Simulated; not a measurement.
# The crystal structure of TiS₂

TiS₂, trigonal, space group P3̄m1 (No. 164), a = 3.361 Å and c = 5.523 Å. Cell and atoms were relaxed with PBE with D3(BJ) dispersion.

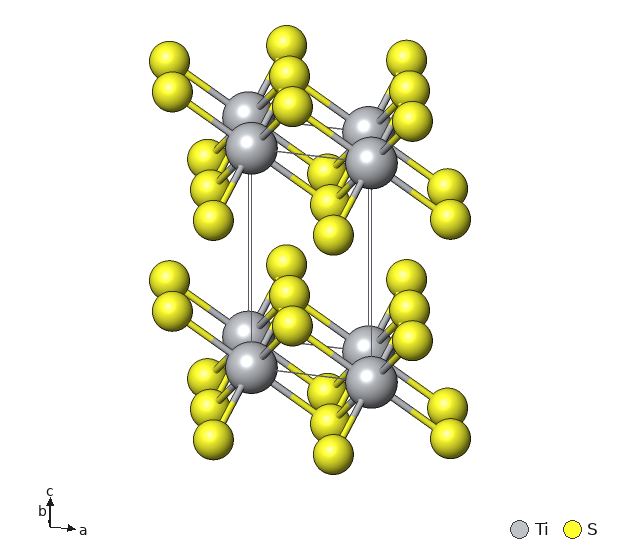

Atoms beyond the cell are drawn where they complete the neighbours of those inside.

## Exercises

1. By how many S atoms is Ti surrounded, and in which shape?
2. And seen from S: to which atoms is it bound?
3. Which formula do these two numbers give?

## Answers

1. Six S, at the corners of an octahedron, 2.41 Å away.
2. To three Ti.
3. Each Ti has 6 bonds to S and each S has 3 to Ti, so there are 6/3 = 2 S for each Ti: TiS₂.

Cost of the run (cell relaxation, PBE+D3(BJ), TiS2, 3 atoms, k-mesh 15×15×8, cutoff 420 eV): 34 s of wall time on 4 threads of Intel Xeon at 2.50GHz (Skylake/Cascade Lake), shared host.
